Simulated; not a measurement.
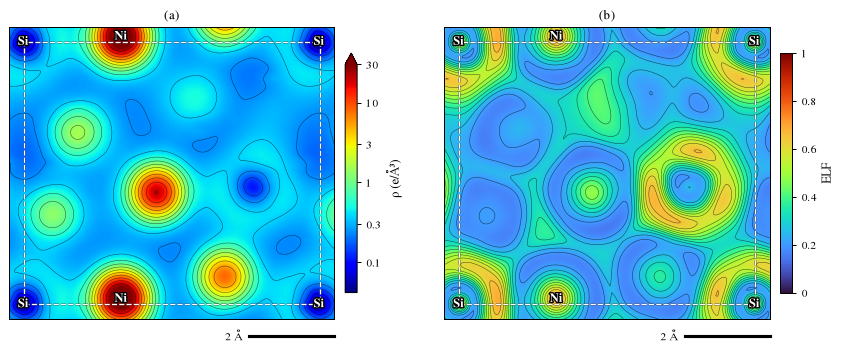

Figure. SiNi2. (a) valence charge density (pseudo); (b) electron localisation function on the (110) plane of the conventional cell.

Space group Pnma; computed without spin polarisation.

All numbers below come from DFT PBEsol, scalar-relativistic, plane waves, PAW.

In a PAW calculation such maps are meaningful between the atoms, not at the nuclei.

Question: Read the bonding off the picture.

Answer: The section cuts through Si and Ni sites. Atoms just off the plane (Si, 0.3 Å away and Ni, 0.4 Å away) can leave unmarked features too. Si–Ni (2.29 Å): ρ at the midpoint is about 0.48 e/Å³; the ELF peaks at about 0.70 in the valence shell of Si, 0.9 Å from its nucleus, and is about 0.50 at the midpoint. Between the atoms the lowest density in this plane is 0.18 e/Å³. The features right at Ni lie inside the PAW spheres, where the map follows smoothed inner orbitals and isn't to be read closely.

The PBEsol cell relaxation behind this (12 atoms in its input) took 2.8 min on 8 threads of Intel Xeon Platinum 8259CL (Skylake/Cascade Lake), with a peak memory of 2.2 GiB. The host was shared with other jobs. The program was a development build.
